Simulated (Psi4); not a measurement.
# CH2N2 (cyanamide) at HSE06/def2-TZVP

What is the vertical singlet–triplet gap of CH2N2 (cyanamide) at HSE06/def2-TZVP? 

The results are computed with Psi4 1.11.

**What was measured.**

From NIST CCCBDB, for the gas: dipole moment 4.32 D.

The results are compared with them further down.

**1. The structure to begin with**

The species is CH2N2 (5 atoms), meant as a singlet with charge 0. As SMILES, `N#CN`. The coordinates come from a PBE0-D4/def2-TZVP relaxation.

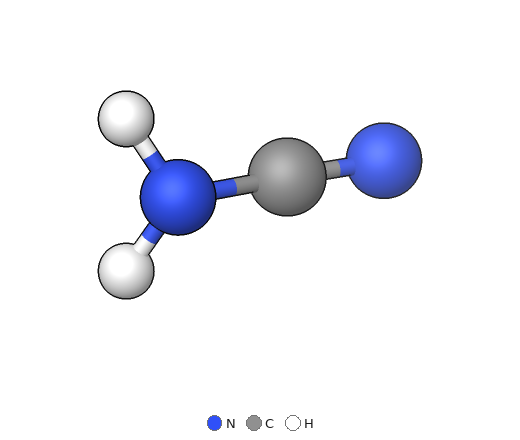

The structure, seen from a chosen angle (nitrogen blue, carbon grey, hydrogen white).

**2. Energy and forces at HSE06/def2-TZVP**

input.dat reads:

```
memory 2200 mb

molecule system {
  N      0.447810    -1.270520     1.345510
  C      0.216740    -0.523780     0.496350
  N     -0.007960     0.313840    -0.518670
  H     -0.900000     0.205110    -0.976640
  H      0.243420     1.275350    -0.346570
  symmetry c1
  no_reorient
  no_com
}

set {
  basis def2-TZVP
  puream true
  e_convergence 1e-09
  d_convergence 1e-08
  scf_type pk
  dft_radial_points 99
  dft_spherical_points 590
}

energy_value, wavefunction = gradient('hse06', return_wfn=True)
oeprop(wavefunction, 'DIPOLE', 'LOWDIN_CHARGES', 'MULLIKEN_CHARGES')
```

Started as:

```sh
psi4 -i input.dat -o output.dat -n 1
```

output.dat (excerpt; [...] marks lines left out):

```text
[...]
  Running in c1 symmetry.
[...]
  Nuclear repulsion =   59.596520300164052
[...]
  Multiplicity = 1
[...]
  Nalpha       = 11
  Nbeta        = 11
[...]
    Number of basis functions: 105
[...]
   @RKS iter   1:  -148.41945637390552   -2.86035e-01   7.60520e-03 ADIIS/DIIS
[...]
   @RKS iter  11:  -148.68567182611324   -5.40012e-12   4.83256e-09 DIIS
[...]
    Orbital Energies [Eh]
    ---------------------
    Doubly Occupied:
       1A    -14.433132     2A    -14.355886     3A    -10.269979
       4A     -0.984933     5A     -0.897414     6A     -0.610808
       7A     -0.570303     8A     -0.411310     9A     -0.361961
      10A     -0.336174    11A     -0.279965
[...]
  @RKS Final Energy:  -148.68567182611324
   => Energetics <=
    Nuclear Repulsion Energy =             59.5965203001640518
    One-Electron Energy =                -318.4614206928879412
    Two-Electron Energy =                 125.5445676152135519
    DFT Exchange-Correlation Energy =     -15.3653390486028840
    Empirical Dispersion Energy =           0.0000000000000000
    VV10 Nonlocal Energy =                  0.0000000000000000
    Total Energy =                       -148.6856718261132073
[...]
  -Total Gradient:
     Atom            X                  Y                   Z
    ------   -----------------  -----------------  -----------------
       1        0.000167070402    -0.000536848993     0.000611406615
       2       -0.000206002286     0.000471525692    -0.000431719666
       3        0.000212648137    -0.000030188045    -0.000350025799
       4       -0.000231777563    -0.000074943852     0.000005205437
       5        0.000044626214     0.000189097636     0.000157856223
[...]
 Multipole Moments:
 ------------------------------------------------------------------------------------
     Multipole            Electronic (a.u.)      Nuclear  (a.u.)        Total (a.u.)
 ------------------------------------------------------------------------------------
 L = 1.  Multiply by 2.5417464519 to convert [e a0] to [Debye]
 Dipole X            :         -7.6808663            7.0350913           -0.6457750
 Dipole Y            :         17.1280467          -15.7961829            1.3318639
 Dipole Z            :        -15.1552338           14.0647969           -1.0904369
 Magnitude           :                                                    1.8384611
[...]
  Mulliken Charges: (a.u.)
   Center  Symbol    Alpha    Beta     Spin     Total
       1     N     3.53735  3.53735  0.00000 -0.07471
       2     C     3.01034  3.01034  0.00000 -0.02068
       3     N     3.72791  3.72791  0.00000 -0.45581
       4     H     0.36220  0.36220  0.00000  0.27560
       5     H     0.36220  0.36220  0.00000  0.27560
   Total alpha = 11.00000, Total beta = 11.00000, Total charge = -0.00000
  Lowdin Charges: (a.u.)
   Center  Symbol    Alpha    Beta     Spin     Total
       1     N     3.49296  3.49296  0.00000  0.01407
[...]
```

Wall time 56 s (1 thread of Intel Xeon Platinum 8259CL at 2.50GHz (Skylake/Cascade Lake), shared host); peak memory 0.94 GiB.

**3. The triplet at the same level**

ch2n2.xyz reads:

```xyz
5
CH2N2
N      0.447810    -1.270520     1.345510
C      0.216740    -0.523780     0.496350
N     -0.007960     0.313840    -0.518670
H     -0.900000     0.205110    -0.976640
H      0.243420     1.275350    -0.346570
```

job.py reads:

```python
import psi4

psi4.set_memory('2200 MB')
psi4.set_num_threads(1)
psi4.set_output_file('run.log', False)

with open('ch2n2.xyz') as f:
    atoms = ''.join(f.readlines()[2:])
m = psi4.geometry('0 3\n' + atoms + 'symmetry c1\nno_reorient\nno_com')

psi4.set_options({
    'basis': 'def2-TZVP',
    'reference': 'uks',
    'puream': True,
    'e_convergence': 1e-09,
    'd_convergence': 1e-08,
    'scf_type': 'pk',
    'dft_radial_points': 99,
    'dft_spherical_points': 590,
    'maxiter': 100,
})

energy_value, wavefunction = psi4.gradient('HSE06', return_wfn=True)
psi4.oeprop(wavefunction, 'DIPOLE', 'MULLIKEN_CHARGES', 'QUADRUPOLE')
print('gradient / Eh bohr^-1')
print(energy_value.np.round(6))
print(f'energy = {wavefunction.energy():.10f} Eh')
```

Started as:

```sh
python job.py
```

run.log (excerpt; [...] marks lines left out):

```text
[...]
  Running in c1 symmetry.
[...]
  Nuclear repulsion =   59.596520300164052
[...]
  Multiplicity = 3
[...]
  Nalpha       = 12
  Nbeta        = 10
[...]
    Number of basis functions: 105
[...]
   @UKS iter   1:  -148.18630196454430   -5.28810e-02   6.98803e-03 ADIIS/DIIS
[...]
   @UKS iter  23:  -148.45809159801988   -2.69154e-11   9.62928e-09 DIIS
[...]
   @S^2 Observed:                2.012369196E+00
[...]
  @UKS Final Energy:  -148.45809159801988
   => Energetics <=
    Nuclear Repulsion Energy =             59.5965203001640518
    One-Electron Energy =                -317.9633349916238103
    Two-Electron Energy =                 125.2831085401656139
    DFT Exchange-Correlation Energy =     -15.3743854467257322
    Empirical Dispersion Energy =           0.0000000000000000
    VV10 Nonlocal Energy =                  0.0000000000000000
    Total Energy =                       -148.4580915980198768
[...]
  -Total Gradient:
     Atom            X                  Y                   Z
    ------   -----------------  -----------------  -----------------
       1       -0.047593410671     0.157804239239    -0.181776898214
       2        0.045698234830    -0.184039791451     0.229864433265
       3       -0.005950973273     0.057208929787    -0.086385195096
       4        0.016611792731    -0.003587605102     0.026134261992
       5       -0.008771248581    -0.027373318456     0.012152426323
[...]
 Multipole Moments:
 ------------------------------------------------------------------------------------
     Multipole            Electronic (a.u.)      Nuclear  (a.u.)        Total (a.u.)
 ------------------------------------------------------------------------------------
 L = 1.  Multiply by 2.5417464519 to convert [e a0] to [Debye]
 Dipole X            :         -7.5652235            7.0350913           -0.5301322
 Dipole Y            :         17.0036905          -15.7961829            1.2075076
 Dipole Z            :        -15.1543732           14.0647969           -1.0895763
 Magnitude           :                                                    1.7106406
 L = 2.  Multiply by 1.3450342976 to convert [e a0^2] to [Debye ang]
 Quadrupole XX       :        -22.0373459            9.1251090          -12.9122369
 Quadrupole XY       :         16.7999426          -16.2677925            0.5321501
[...]
```

The script printed:

```text
gradient / Eh bohr^-1
[[-0.047593  0.157804 -0.181777]
 [ 0.045698 -0.18404   0.229864]
 [-0.005951  0.057209 -0.086385]
 [ 0.016612 -0.003588  0.026134]
 [-0.008771 -0.027373  0.012152]]
energy = -148.4580915980 Eh
```

Run time: 1.9 min. Hardware: 1 thread of Intel Xeon Platinum 8259CL at 2.50GHz (Skylake/Cascade Lake), shared host; peak memory 0.94 GiB.

**4. Outcome**

At HSE06/def2-TZVP:

| quantity | value |
| --- | --- |
| singlet: total energy | -148.68567 Eh |
| singlet: dipole moment | 4.67 D |
| singlet: HOMO energy | -7.62 eV |
| singlet: LUMO energy | -0.20 eV |
| singlet: HOMO–LUMO gap | 7.42 eV |
| singlet: largest force on an atom | 0.043 eV/Å |
| triplet: total energy | -148.45809 Eh |
| triplet: dipole moment | 4.35 D |
| triplet: HOMO energy (highest over α and β) | -1.53 eV |
| triplet: ⟨S²⟩ | 2.012 |
| triplet: largest force on an atom | 15.323 eV/Å |
| vertical energy of the triplet above the singlet | 6.193 eV |

What this shows: At this shape the triplet lies 6.19 eV (598 kJ/mol) above the singlet. At HSE06/def2-TZVP: Experiment gives 4.32 D for the dipole moment (NIST CCCBDB), so the computed value is 0.35 D (8 %) too high.
